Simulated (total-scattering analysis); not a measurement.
# Heating rock-salt CsI: what happens to the pair distribution function

512 atoms of rock-salt CsI were heated step by step at zero pressure. The method: classical molecular dynamics, Lennard-Jones and Coulomb ion parameters for SPC/E (Joung and Cheatham, J. Phys. Chem. B 112, 9020 (2008)), full charges. On the left stands the X-ray G(r) at four temperatures, each an average over 5.2 ps, on the right the mean square displacement along one direction.

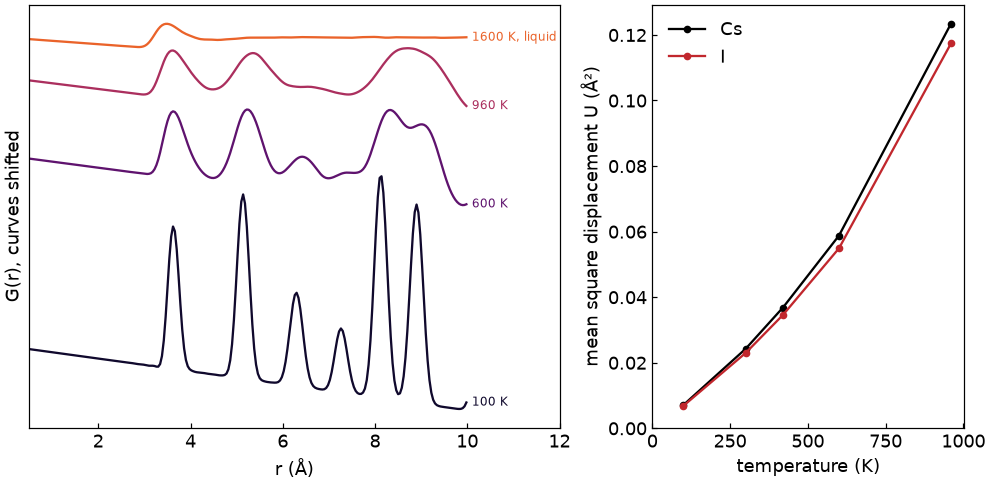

The peaks of G(r) are the distances between atoms; small ripples between them can come from the limited range of Q. Heating makes them wider and lower, since every atom swings further: U of Cs grows from 0.024 Å² at 300 K to 0.12 Å² at 960 K. Over that range T rises 3.2-fold and U 5.1-fold, more than in proportion, since the vibrations aren't quite harmonic. The motion is classical, so U goes to zero with the temperature; real atoms keep their zero-point motion. The crystal still holds at 960 K, and the run at 1600 K is liquid. The melting point can't be read off from that: a small perfect crystal without a surface overheats, so it may even lie below 960 K.

Values given without a source come from calculations.

Measured cost: 45 s on 1 thread of Arm Neoverse V2, shared host (LAMMPS, dynamics of 29500 steps in all, CsI, 512 atoms).
